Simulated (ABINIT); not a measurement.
# Li₂O: electron bands

Li₂O in the cubic space group Fm3̄m, a = 4.610 Å. The bands below were taken from an LDA calculation by ABINIT (a plane-wave cutoff of 980 eV). Dots are the computed points. Zero is the top of the valence band.

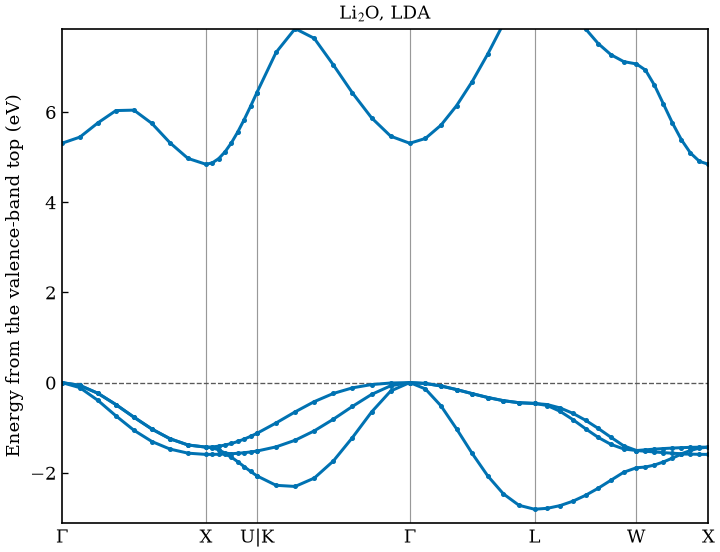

**Where on the path does the valence band peak?** At Γ.

**Where does the lowest empty state lie?** At X.

**Is the gap on this path direct, and how large is it?** Indirect, 4.84 eV; the smallest vertical gap is 5.31 eV.

LDA as a rule gives too small a gap, so the measured one is probably larger.

Measured cost of this study's runs, whether or not they are used above (ABINIT, LDA, Li2O, 3 atoms, cutoff 36 Ha), all on 4 MPI ranks of Arm Neoverse V1, shared host:

| run | k-mesh | wall time |
| --- | --- | --- |
| SCF | 8×8×8 | 6.6 s |
| bands | – | 4.7 s |

Each time is that of one step. Some steps read the files of earlier runs, which need not all be listed here.
